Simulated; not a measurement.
# Charge state −1 of Cs_i (4-fold void) in CsBr (Pm-3m)

One charge state (−1) of a self-interstitial in CsBr (Pm-3m), run in a cell of 54 host atoms with 1 Cs put in.

Main program and level: unnamed code; plane-wave PAW DFT, PBEsol; relaxation and single points of a defect supercell at fixed charge in a uniform background.

### Step 1. Set-up

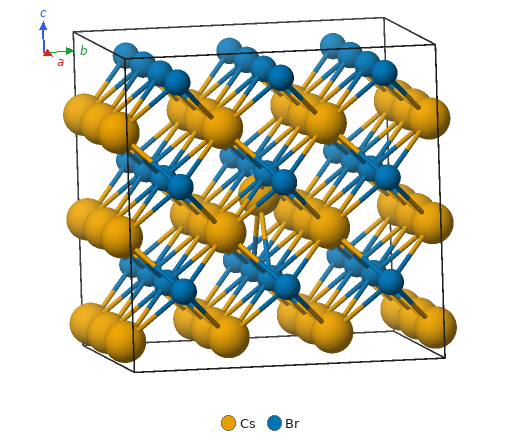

The cell as given, slightly off an axis (caesium orange, bromine blue). Some periodic images of atoms are drawn too.

The cell holds 55 atoms: 28 Cs and 27 Br. Its edges and angles: a = 12.728 Å, b = 12.728 Å, c = 12.728 Å, α = 90.0°, β = 90.0°, γ = 90.0°. It derives from CsBr (space group Pm-3m). Nearest the centre at fractional (0.667, 0.167, 0.750): Cs55 at 0.00 Å, Cs47 at 2.37 Å, Br42 at 2.37 Å, Br24 at 2.37 Å, Cs41 at 2.37 Å, Cs43 at 3.82 Å, Br40 at 3.82 Å, Cs37 at 3.82 Å. The cell carries charge −1.

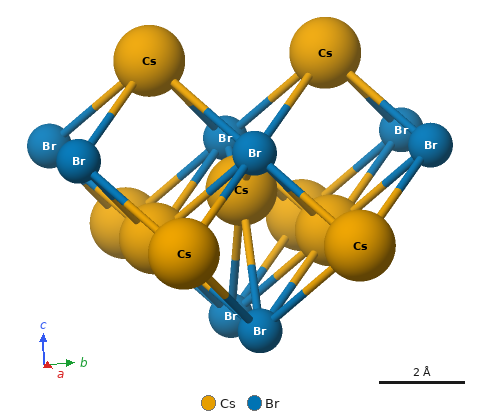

The atoms within 5 Å of the centre.

Screening for the image-charge correction: ε∞ = 2.98, ε0 = 12.13, from a response run on this crystal (DFPT, PBEsol) at that run's own cell.

The cell's shortest repeat is 12.7 Å.

The total moment is held at 2 μB.

### Step 2. Relaxation, PBEsol

Random displacements of about 0.05 Å break the site symmetry at the start, so that the relaxation can reach a distorted minimum if there is one. Forces are taken at one point at (¼, ¼, ¼). The cell holds 1 electron more than the neutral one, with a uniform background that keeps it neutral on the whole. The moment is locked at 2 μB to get this spin state; other moments, where tried, are runs of their own.

qm1_M2.relax/input.yaml

```yaml
crystal:
  lattice:
    - [12.72793179, 0.0, 0.0]
    - [0.0, 12.72793179, 0.0]
    - [0.0, 0.0, 12.72793179]
  atoms:
    - { symbol: Cs, position: [0.0, 0.0, 0.0] }
    - { symbol: Br, position: [0.16666667, 0.16666667, 0.16666667] }
    - { symbol: Cs, position: [0.0, 0.0, 0.33333333] }
    - { symbol: Br, position: [0.16666667, 0.16666667, 0.5] }
    - { symbol: Cs, position: [0.0, 0.0, 0.66666667] }
    - { symbol: Br, position: [0.16666667, 0.16666667, 0.83333333] }
    - { symbol: Cs, position: [0.0, 0.33333333, 0.0] }
    - { symbol: Br, position: [0.16666667, 0.5, 0.16666667] }
    - { symbol: Cs, position: [0.0, 0.33333333, 0.33333333] }
    - { symbol: Br, position: [0.16666667, 0.5, 0.5] }
    - { symbol: Cs, position: [0.0, 0.33333333, 0.66666667] }
    - { symbol: Br, position: [0.16666667, 0.5, 0.83333333] }
    - { symbol: Cs, position: [0.0, 0.66666667, 0.0] }
    - { symbol: Br, position: [0.16666667, 0.83333333, 0.16666667] }
    - { symbol: Cs, position: [0.0, 0.66666667, 0.33333333] }
    - { symbol: Br, position: [0.16666667, 0.83333333, 0.5] }
    - { symbol: Cs, position: [0.0, 0.66666667, 0.66666667] }
    - { symbol: Br, position: [0.16666667, 0.83333333, 0.83333333] }
    - { symbol: Cs, position: [0.33333333, 0.0, 0.0] }
    - { symbol: Br, position: [0.5, 0.16666667, 0.16666667] }
    - { symbol: Cs, position: [0.33333333, 0.0, 0.33333333] }
    - { symbol: Br, position: [0.5, 0.16666667, 0.5] }
    - { symbol: Cs, position: [0.33333333, 0.0, 0.66666667] }
    - { symbol: Br, position: [0.5, 0.16666667, 0.83333333] }
    - { symbol: Cs, position: [0.33333333, 0.33333333, 0.0] }
    - { symbol: Br, position: [0.5, 0.5, 0.16666667] }
    - { symbol: Cs, position: [0.33333333, 0.33333333, 0.33333333] }
    - { symbol: Br, position: [0.5, 0.5, 0.5] }
    - { symbol: Cs, position: [0.33333333, 0.33333333, 0.66666667] }
    - { symbol: Br, position: [0.5, 0.5, 0.83333333] }
    - { symbol: Cs, position: [0.33333333, 0.66666667, 0.0] }
    - { symbol: Br, position: [0.5, 0.83333333, 0.16666667] }
    - { symbol: Cs, position: [0.33333333, 0.66666667, 0.33333333] }
    - { symbol: Br, position: [0.5, 0.83333333, 0.5] }
    - { symbol: Cs, position: [0.33333333, 0.66666667, 0.66666667] }
    - { symbol: Br, position: [0.5, 0.83333333, 0.83333333] }
    - { symbol: Cs, position: [0.66666667, 0.0, 0.0] }
    - { symbol: Br, position: [0.83333333, 0.16666667, 0.16666667] }
    - { symbol: Cs, position: [0.66666667, 0.0, 0.33333333] }
    - { symbol: Br, position: [0.83333333, 0.16666667, 0.5] }
    - { symbol: Cs, position: [0.66666667, 0.0, 0.66666667] }
    - { symbol: Br, position: [0.83333333, 0.16666667, 0.83333333] }
    - { symbol: Cs, position: [0.66666667, 0.33333333, 0.0] }
    - { symbol: Br, position: [0.83333333, 0.5, 0.16666667] }
    - { symbol: Cs, position: [0.66666667, 0.33333333, 0.33333333] }
    - { symbol: Br, position: [0.83333333, 0.5, 0.5] }
    - { symbol: Cs, position: [0.66666667, 0.33333333, 0.66666667] }
    - { symbol: Br, position: [0.83333333, 0.5, 0.83333333] }
    - { symbol: Cs, position: [0.66666667, 0.66666667, 0.0] }
    - { symbol: Br, position: [0.83333333, 0.83333333, 0.16666667] }
    - { symbol: Cs, position: [0.66666667, 0.66666667, 0.33333333] }
    - { symbol: Br, position: [0.83333333, 0.83333333, 0.5] }
    - { symbol: Cs, position: [0.66666667, 0.66666667, 0.66666667] }
    - { symbol: Br, position: [0.83333333, 0.83333333, 0.83333333] }
    - { symbol: Cs, position: [0.666667, 0.166667, 0.75] }
  host:
    repeats: [3, 3, 3]
    atoms:
      - { symbol: Cs, position: [0.0, 0.0, 0.0] }
      - { symbol: Br, position: [0.5, 0.5, 0.5] }
total_charge: -1
basis:
  ecutwfc: 420
  xc_grid: 2
hamiltonian:
  xc: pbesol
  pseudopotentials: { kind: paw, paw: { folder: soft_1 }, xc_functional: pbe }
kpoints:
  mp_grid: { grid: [1, 1, 1], shift: [0.25, 0.25, 0.25] }
magnetization:
  spin_polarized: true
  initial_magnetization: 2
  spin_locking: { lock_magnetization: hard }
scf:
  occupations: { method: fixed }
  max_iter: 100
output:
  forces: true
  charged_corrections:
    epsilon: 2.98
    static_epsilon: 12.13
    defect_position: [0.666667, 0.166667, 0.75]
relax:
  f_tol: 0.02
  max_steps: 80
  random_displacement: { amplitude: 0.05, seed: 4500 }
checkpoint:
  write: "../qm1_M2.relax.run"
  compress: false
  write_wavefunctions: true
  write_every: 100000
```

On the command line:

```console
$ dft run input.yaml --threads 4 --pin off --max-ram 15073MiB --backend cpu --events-out ev --progress --plain --runs-dir out
```

Numbers of over 12 decimals in the logs are rounded to 6 here.

What it wrote:

```text
[... repeated set-up lines and file paths are left out, and long positions are rounded to six places ...]
Engine: dft, aarch64-unknown-linux-gnu
Pseudopotentials: kind: paw
Pseudopotential: Cs, paw, valence charge 9, recommended cutoff 420 eV (normal), soft_1/Cs.paw
Pseudopotential: Br, paw, valence charge 7, recommended cutoff 420 eV (normal), soft_1/Br.paw
Functional definition: PBEsol
  exchange = pbesol_x
  correlation = pbesol_c
Crystal: 55 atoms, lattice volume = 2061.928 Å³
Basis set: ecut = 420 eV, 40339 PW (Γ), exchange–correlation on 180×180×180 points (8 copies of the dense FFT grid, shifted against one another)
Bands: 277, of which v1, the nominal top of the filled ones, is band 221 counted from 1 (220 counted from 0)
Symmetry: 1 space group operations
k-points: 1
Non-local potential: Cs, projectors of the file, l = 0: 3, l = 1: 2, l = 2: 2, l = 3: 2
Non-local potential: Br, projectors of the file, l = 0: 2, l = 1: 2, l = 2: 2
PAW form: soft (Blöchl's): semilocal exchange-correlation on the pseudo side does not see the compensation charge
PAW frozen core: Cs, regenerated for the run's functional, and the local potential with it (the file was generated under x = pbe(κ = 0.804, μ = 0.219515), c = pbe(β = 0.066725))
PAW frozen core: Br, regenerated for the run's functional, and the local potential with it (the file was generated under x = pbe(κ = 0.804, μ = 0.219515), c = pbe(β = 0.066725))
PAW one-centre angular grid: Cs, 194 points (default); XC on 64 Gauss nodes
PAW one-centre angular grid: Br, 110 points (default); XC on 64 Gauss nodes
Initial density: superposition of atomic densities (chi_scale 0.1, normalization cell, long waves kept (reshape's long-wave potential 0.21 eV rms))
Starting moments: Σ|m| = 2 μB on 55 of 55 sites
Initial wavefunctions: pseudopotential atomic-orbital guess
Functional: x = pbesol(κ = 0.804, μ = 0.123457), c = pbesol(β = 0.046)
SCF iter   1: F=—  HF=-230385.361378 eV  |F-HF|=—  |Δ(HF+E_count)|=         —  Δρ=1.89e-2 (↑1.89e-2 ↓1.68e-2)  dr2=8.48e1  dr2_m=1.53e-1  M=2.000 μB ∫|m|=2.069 μB  β_m=0.30  ethr=3.10e-3  ⟨swp⟩=9.0  Hψ=2252  notcnv=0  defer=104
preconditioner: auto → Resta (q_TF=auto, 2.111 Å⁻¹)  ε∞=3.2  [insulator: Δε(μ)=0.361 eV  Ē_g=10.666 eV  n_scr=340 (ndim 8)  ℏωp=15.9 eV  f_vac=0.001  ε∞_Penn≈3.2]
spin=Collinear: Resta preconditioning applied to the charge; magnetization (m = ρ↑ − ρ↓) channel mixes plain (no charge-response kernel on spin).
SCF iter   2: F=—  HF=-230368.018420 eV  |F-HF|=—  |Δ(HF+E_count)|=    1.73e1  Δρ=1.02e-2 (↑1.02e-2 ↓8.86e-3)  dr2=2.21e1  dr2_m=6.56e-2  M=2.000 μB ∫|m|=2.059 μB  β_m=0.45  ethr=3.10e-3  ⟨swp⟩=6.0  Hψ=1015  notcnv=0  defer=107
SCF iter   3: F=—  HF=-230361.772149 eV  |F-HF|=—  |Δ(HF+E_count)|=    6.25e0  Δρ=3.27e-3 (↑3.27e-3 ↓2.44e-3)  dr2=1.20e0  dr2_m=3.76e-2  M=2.000 μB ∫|m|=2.047 μB  β_m=0.62  ethr=3.10e-3  ⟨swp⟩=9.0  Hψ=996  notcnv=0  defer=110
SCF iter   4: F=—  HF=-230361.495925 eV  |F-HF|=—  |Δ(HF+E_count)|=   2.76e-1  Δρ=1.40e-3 (↑1.40e-3 ↓1.13e-3)  dr2=2.32e-1  dr2_m=4.62e-3  M=2.000 μB ∫|m|=2.047 μB  β_m=0.72  ethr=2.72e-4  ⟨swp⟩=6.5  Hψ=1090  notcnv=0  defer=109
SCF iter   5: F=—  HF=-230361.474102 eV  |F-HF|=—  |Δ(HF+E_count)|=   2.18e-2  Δρ=3.65e-4 (↑3.65e-4 ↓3.63e-4)  dr2=1.63e-2  dr2_m=1.17e-4  M=2.000 μB ∫|m|=2.064 μB  β_m=0.76  ethr=5.26e-5  ⟨swp⟩=8.0  Hψ=1069  notcnv=0  defer=110
SCF iter   6: F=—  HF=-230361.478691 eV  |F-HF|=—  |Δ(HF+E_count)|=   4.59e-3  Δρ=1.98e-4 (↑1.98e-4 ↓1.29e-4)  dr2=4.11e-3  dr2_m=1.64e-4  M=2.000 μB ∫|m|=2.070 μB  β_m=0.86  ethr=3.69e-6  ⟨swp⟩=5.5  Hψ=810  notcnv=0  defer=109
SCF iter   7: F=—  HF=-230361.479075 eV  |F-HF|=—  |Δ(HF+E_count)|=   3.84e-4  Δρ=7.52e-5 (↑7.52e-5 ↓3.92e-5)  dr2=4.23e-4  dr2_m=2.96e-5  M=2.000 μB ∫|m|=2.070 μB  β_m=0.89  ethr=9.30e-7  ⟨swp⟩=4.0  Hψ=902  notcnv=0  defer=108
SCF iter   8: F=—  HF=-230361.479149 eV  |F-HF|=—  |Δ(HF+E_count)|=   7.37e-5  Δρ=2.85e-5 (↑2.85e-5 ↓1.32e-5)  dr2=5.56e-5  dr2_m=4.49e-6  M=2.000 μB ∫|m|=2.069 μB  β_m=0.94  ethr=9.58e-8  ⟨swp⟩=4.0  Hψ=903  notcnv=0  defer=108
SCF iter   9: F=—  HF=-230361.479159 eV  |F-HF|=—  |Δ(HF+E_count)|=   9.86e-6  Δρ=1.16e-5 (↑1.16e-5 ↓5.03e-6)  dr2=1.21e-5  dr2_m=7.52e-7  M=2.000 μB ∫|m|=2.069 μB  β_m=0.94  ethr=2.26e-9  ⟨swp⟩=7.5  Hψ=1846  notcnv=0
SCF iter  10: F=-230361.479159 eV  HF=-230361.479160 eV  |F-HF|=7.04e-7  |Δ(HF+E_count)|=   6.32e-7  Δρ=2.54e-6 (↑2.54e-6 ↓1.66e-6)  dr2=1.17e-6  dr2_m=1.78e-8  M=2.000 μB ∫|m|=2.069 μB  ethr=2.26e-9  ⟨swp⟩=7.0  Hψ=1790  notcnv=0
SCF 1 converged in 10 iterations: F = -230361.479159 eV  dr2 = 1.17e-6
  greatest PAW one-centre occupation: 0.941 electrons in one spin orbital (limit 2), on the Cs atom at site 54 (counted from 0), in its partial waves of l = 0
relax step   1: F+E_penalty+E_count = -230361.47915893 eV  Δ(F+E_penalty+E_count) = +0.000e0 eV  max|allowed force component| = 1.548e1 eV/Å  Δτ_max = 0.0000 Å  (10 SCF iters, dr2 threshold 1.00e-5 eV, accepted)
[... the SCF cycles and remarks between the steps are left out from here to the last step ...]
relax step   2: F+E_penalty+E_count = -230367.76412096 eV  Δ(F+E_penalty+E_count) = -6.285e0 eV  max|allowed force component| = 7.678e0 eV/Å  Δτ_max = 0.1976 Å  (7 SCF iters, dr2 threshold 1.00e-4 eV, accepted)
relax step   3: F+E_penalty+E_count = -230371.95675028 eV  Δ(F+E_penalty+E_count) = -4.193e0 eV  max|allowed force component| = 4.257e0 eV/Å  Δτ_max = 0.1947 Å  (6 SCF iters, dr2 threshold 1.00e-4 eV, accepted)
relax step   4: F+E_penalty+E_count = -230373.93890688 eV  Δ(F+E_penalty+E_count) = -1.982e0 eV  max|allowed force component| = 2.038e0 eV/Å  Δτ_max = 0.1911 Å  (6 SCF iters, dr2 threshold 1.00e-4 eV, accepted)
relax step   5: F+E_penalty+E_count = -230374.91042380 eV  Δ(F+E_penalty+E_count) = -9.715e-1 eV  max|allowed force component| = 9.138e-1 eV/Å  Δτ_max = 0.2000 Å  (6 SCF iters, dr2 threshold 1.00e-4 eV, accepted)
relax step   6: F+E_penalty+E_count = -230375.26628613 eV  Δ(F+E_penalty+E_count) = -3.559e-1 eV  max|allowed force component| = 1.500e-1 eV/Å  Δτ_max = 0.2000 Å  (6 SCF iters, dr2 threshold 1.00e-4 eV, accepted)
relax step   7: F+E_penalty+E_count = -230375.29689948 eV  Δ(F+E_penalty+E_count) = -3.061e-2 eV  max|allowed force component| = 1.368e-1 eV/Å  Δτ_max = 0.1356 Å  (8 SCF iters, dr2 threshold 1.41e-6 eV, accepted)
relax step   8: F+E_penalty+E_count = -230375.33915511 eV  Δ(F+E_penalty+E_count) = -4.226e-2 eV  max|allowed force component| = 1.395e-1 eV/Å  Δτ_max = 0.2000 Å  (8 SCF iters, dr2 threshold 1.17e-6 eV, accepted)
[...]
relax step  17: F+E_penalty+E_count = -230375.43257713 eV  Δ(F+E_penalty+E_count) = -5.011e-3 eV  max|allowed force component| = 1.244e-1 eV/Å  Δτ_max = 0.2000 Å  (8 SCF iters, dr2 threshold 1.84e-6 eV, accepted)
relax step  18: F+E_penalty+E_count = -230375.43150078 eV  Δ(F+E_penalty+E_count) = +1.076e-3 eV  max|allowed force component| = 2.643e-1 eV/Å  Δτ_max = 0.1244 Å  (6 SCF iters, dr2 threshold 1.09e-5 eV, rejected (line search))
relax step  19: F+E_penalty+E_count = -230375.44312096 eV  Δ(F+E_penalty+E_count) = -1.054e-2 eV  max|allowed force component| = 3.998e-2 eV/Å  Δτ_max = 0.0593 Å  (8 SCF iters, accepted)
relax step  20: F+E_penalty+E_count = -230375.44418538 eV  Δ(F+E_penalty+E_count) = -1.064e-3 eV  max|allowed force component| = 5.712e-3 eV/Å  Δτ_max = 0.0235 Å  (7 SCF iters, accepted)
relax step  21: F+E_penalty+E_count = -230375.44401307 eV  Δ(F+E_penalty+E_count) = +1.723e-4 eV  max|allowed force component| = 1.044e-2 eV/Å  Δτ_max = 0.0442 Å  (8 SCF iters, accepted)
SCF iter   1: F=—  HF=-230375.445843 eV  |F-HF|=—  |Δ(HF+E_count)|=         —  Δρ=1.63e-4 (↑1.63e-4 ↓1.20e-4)  dr2=5.95e-3  dr2_m=7.40e-5  M=2.000 μB ∫|m|=2.065 μB  β_m=0.30  ethr=1.05e-5  ⟨swp⟩=6.0  Hψ=1220  notcnv=0  defer=108
SCF iter   2: F=—  HF=-230375.445108 eV  |F-HF|=—  |Δ(HF+E_count)|=   7.35e-4  Δρ=9.64e-5 (↑9.64e-5 ↓7.68e-5)  dr2=1.79e-3  dr2_m=2.34e-5  M=2.000 μB ∫|m|=2.065 μB  β_m=0.49  ethr=1.35e-6  ⟨swp⟩=2.0  Hψ=677  notcnv=0  defer=107
SCF iter   3: F=—  HF=-230375.444806 eV  |F-HF|=—  |Δ(HF+E_count)|=   3.02e-4  Δρ=2.48e-5 (↑2.48e-5 ↓2.13e-5)  dr2=6.55e-5  dr2_m=2.43e-6  M=2.000 μB ∫|m|=2.065 μB  β_m=0.74  ethr=4.06e-7  ⟨swp⟩=2.5  Hψ=787  notcnv=0  defer=103
SCF iter   4: F=—  HF=-230375.444335 eV  |F-HF|=—  |Δ(HF+E_count)|=   4.71e-4  Δρ=7.29e-6 (↑7.29e-6 ↓4.79e-6)  dr2=1.20e-5  dr2_m=1.73e-7  M=2.000 μB ∫|m|=2.065 μB  β_m=0.73  ethr=1.48e-8  ⟨swp⟩=2.5  Hψ=898  notcnv=0  defer=101
SCF iter   5: F=—  HF=-230375.444335 eV  |F-HF|=—  |Δ(HF+E_count)|=   7.88e-7  Δρ=2.41e-6 (↑2.41e-6 ↓1.99e-6)  dr2=8.82e-7  dr2_m=8.66e-9  M=2.000 μB ∫|m|=2.065 μB  β_m=0.85  ethr=2.72e-9  ⟨swp⟩=2.5  Hψ=787  notcnv=0  defer=101
iter 6 did not close the SCF: its close was put off for a magnetic moment that had not settled (scf_convergence_deferred on its scf_iter line)
SCF iter   6: F=-230375.444335 eV  HF=-230375.444335 eV  |F-HF|=9.52e-9  |Δ(HF+E_count)|=   2.23e-7  Δρ=6.41e-7 (↑6.41e-7 ↓6.38e-7)  dr2=7.64e-8  dr2_m=1.15e-9  M=2.000 μB ∫|m|=2.065 μB  β_m=0.93  ethr=2.26e-11  ⟨swp⟩=5.0  Hψ=1780  notcnv=0
SCF iter   7: F=-230375.444335 eV  HF=-230375.444335 eV  |F-HF|=5.82e-10  |Δ(HF+E_count)|=   1.93e-8  Δρ=1.69e-7 (↑1.69e-7 ↓1.54e-7)  dr2=4.14e-9  dr2_m=1.35e-10  M=2.000 μB ∫|m|=2.065 μB  ethr=1.73e-11  ⟨swp⟩=2.0  Hψ=1507  notcnv=0
SCF 22 converged in 7 iterations: F = -230375.444335 eV  dr2 = 4.14e-9
relax step  22: F+E_penalty+E_count = -230375.44433479 eV  Δ(F+E_penalty+E_count) = -3.217e-4 eV  max|allowed force component| = 4.943e-3 eV/Å  Δτ_max = 0.0261 Å  (7 SCF iters, accepted)
NSCF: frozen V_eff on 1 k-points
the band table was solved once a step of the walk had ended and its energy, with any forces and stress, was formed, with the checks that follow a solve (2770 applications of the Hamiltonian). They found nothing against the state; [...]
SCF converged after 7 iterations
Stability checked in part: among states of this total moment the steps that led to this state did not find it unstable. No probe was made; neither looks for a lower state of another moment (fixed_total_moment; see scf.lower_state_search)
Magnetization: 2.0000 μB (222.0000 up, 220.0000 down)
Absolute magnetization: 2.0638 μB (∫|ρ↑−ρ↓|, with the PAW one-centre terms)
Spin contamination: 0.0027 ħ² per cell (⟨S²⟩ above its minimum at these occupations)
Per-site moments (μB) at R_I (Å): [(0.00274227, 1.367374), (0.00135912, 1.450837), (0.00392141, 1.428951), [... 52 left out ...]
Free energy (F): -230375.444335 eV
Harris-Foulkes:  -230375.444335 eV  (|F-HF|=5.82e-10)
Internal energy: -230375.444335 eV  (E = F + TS)
E sigma→0 (E₀):  -230375.444335 eV
Fermi energy:    8.223587 (↑ 8.223587, ↓ 3.644754) eV
--- Per-component energies (eV) ---
  E_band       = -1404.208581
  E_kinetic    = 7650.947369
  E_local      = -10284.934048  (includes V_loc(G=0)·N_el)
  E_nonlocal   = 2070.399668
  E_hartree    = 3195.946854
  E_xc         = -10296.160477
  E_vxc        = -6856.664158  (∫ρ·V_xc dr)
  E_paw        = -200623.773200  (= ΣΔE_a)
  E_vpaw       = -375.850961  (= ΣTr[D̂ρ^β])
  E_aug_tail   = -0.000131  (compensation charges beyond the density's cutoff)
  E_ewald      = -22094.398276
  E_core_change = 6.527906  (= ΣΔE_core)
  E_smearing   = -0.000000  (= −TS)
  E_closure    = 0.000000  (closes the sum)
  E_deformation_potential = -12.089375  (in the stress; not in F)
  Σ components = -230375.444335   (vs F -230375.444335, Δ=0.00e0)
--- Forces (eV/Å), atoms counted from 1 ---
  atom   1  Cs     0.00101742    -0.00162920     0.00140602
  atom   2  Br     0.00046152     0.00015694     0.00046738
  [... 19 atoms left out ...]
  atom  22  Br    -0.00065891     0.00256339    -0.00087873
  [... 1 atom left out ...]
  atom  24  Br    -0.00226069    -0.00080408     0.00153849
  [... 12 atoms left out ...]
  atom  37  Cs     0.00020953     0.00003714    -0.00070395
  [... 2 atoms left out ...]
  atom  40  Br     0.00145925     0.00002200    -0.00184102
  atom  41  Cs    -0.00291210    -0.00305491    -0.00087399
  atom  42  Br    -0.00069292     0.00053260    -0.00036892
  atom  43  Cs     0.00149396    -0.00008705     0.00017706
  [... 3 atoms left out ...]
  atom  47  Cs     0.00494280    -0.00484174     0.00489873
  atom  48  Br    -0.00000367     0.00029316     0.00013888
  [... 6 atoms left out ...]
  atom  55  Cs     0.00262360     0.00417637     0.00086888
  max |Σ_I F_I| component: 4.02e-5 eV/Å
--- Charged-cell corrections in eV (Makov–Payne, q = -1.000 e, ε = 12.130) ---
  F (periodic)     = -230375.444335  (uncorrected; the corrections below are reported, never added to it)
  E_corr1          = +0.132315  (monopole, q²α_M/2εL)
  F Makov-Payne    = -230375.312020  (F + E_corr1; no measured alignment; for a localised charge, not one spread in a band: unchecked)
  no potential alignment in this run, which stands beside a crystal: run the host's input off dft write-host-input, and read the two finished runs by dft place-levels (neither reads a slab, a wire or a sheet, whose cell leaves a vacuum)
--- Band table (eV) ---
  k-point 0 ↑: bands = ["-16.5688", "-16.3792", "-16.2547", "-16.2073", [... 269 left out ...] "10.3157", "10.3461", "10.3679", "10.4099"]
  k-point 0 ↓: bands = ["-16.5469", "-16.3458", "-16.2521", "-16.2037", [... 269 left out ...] "10.3806", "10.3831", "10.4022", "10.4448"]
--- Relaxed structure (22 steps of the walk, 20 accepted, 0 SCFs on fresh bases) ---
  F+E_penalty+E_count = -230375.44433479 eV   max|allowed force component| = 4.943e-3 eV/Å
  atoms:
    - { symbol: Cs, position: [0.011476, -0.009442, 0.013137] }
    - { symbol: Br, position: [0.168062, 0.161957, 0.169821] }
    [... 19 atoms left out ...]
    - { symbol: Br, position: [0.501150, 0.167731, 0.502894] }
    [... 1 atom left out ...]
    - { symbol: Br, position: [0.484577, 0.155754, 0.844496] }
    [... 12 atoms left out ...]
    - { symbol: Cs, position: [0.672312, -0.000172, -0.005670] }
    [... 2 atoms left out ...]
    - { symbol: Br, position: [0.842032, 0.154759, 0.486678] }
    - { symbol: Cs, position: [0.632053, -0.031684, 0.631688] }
    - { symbol: Br, position: [0.876156, 0.167117, 0.877699] }
    - { symbol: Cs, position: [0.665103, 0.332959, 0.000437] }
    [... 3 atoms left out ...]
    - { symbol: Cs, position: [0.636334, 0.446620, 0.637644] }
    - { symbol: Br, position: [0.830228, 0.499763, 0.831912] }
    [... 6 atoms left out ...]
    - { symbol: Cs, position: [0.703664, 0.205571, 0.705924] }
```

The job ended after 17 min (4 threads of Arm Neoverse V2, shared host; peak memory 5.5 GiB; 69 min of CPU time).

(Part 1 of 2 ends here.)

[Logs are printed without paths, hosts, clocks, repeated set-up lines and the standing remarks that a program may print on its own settings, such as how far it seeks lower states.]

[Hosts, paths, dates, database ids (printed as entryN), source tags and the programs' standing remarks are cut or masked in the printed files.]

[A defect's name tells the site on which it was built; relaxed atoms can leave that site.]

[For some hosts the program warned that the k-mesh of the response run may be too coarse for force constants and the static dielectric constant; such warnings are not shown here.]
